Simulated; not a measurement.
# Which transitions make the dielectric constant of CdS?

Greenockite (CdS), hexagonal, space group P6₃mc (No. 186); a = 4.150 Å and c = 6.737 Å. The response was computed with PBE, from independent transitions between the bands, on a mesh of 6 × 6 × 4 k-points, with Gaussian lines of 0.17 eV full width. The field points along the optic axis.

All transitions between bands add to the electrons' share of the dielectric constant, ε∞, each weighted by the inverse of its energy.

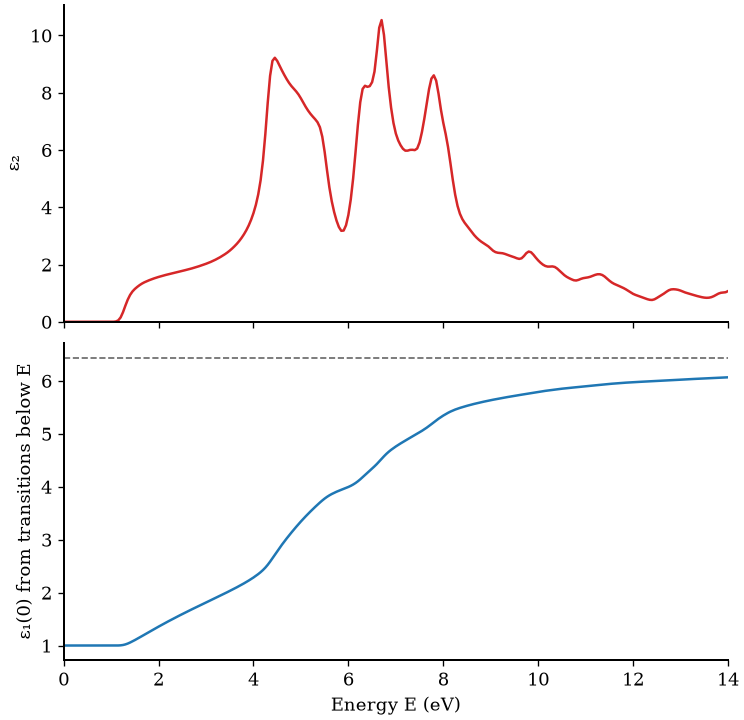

The lower curve adds up the transitions by ε₁(0) = 1 + (2/π) ∫ ε₂(E)/E dE, from zero to the energy on the axis. The dashed line marks where the run's own curve of ε₁ starts, 6.44. Half of what exceeds 1 is reached at 5.4 eV; transitions above 8 eV add 1.10. The integral ends at 6.07, so a small part comes from transitions beyond the plot. Weighted with E instead of 1/E, the same integral counts electrons: up to 14 eV it comes to 6.9 electrons for each CdS.

Without local fields ε∞ as a rule comes out larger than with them. The attraction between electron and hole is left out; it would move strength to lower energies. PBE as a rule gives too small a gap, and with it too large a dielectric constant.

The run (SCF and optical response, PBE, CdS, 4 atoms, k-mesh 7×7×4, cutoff 420 eV, dense mesh 6×6×4) took 42 s on 4 threads of Arm Neoverse V2, shared host.
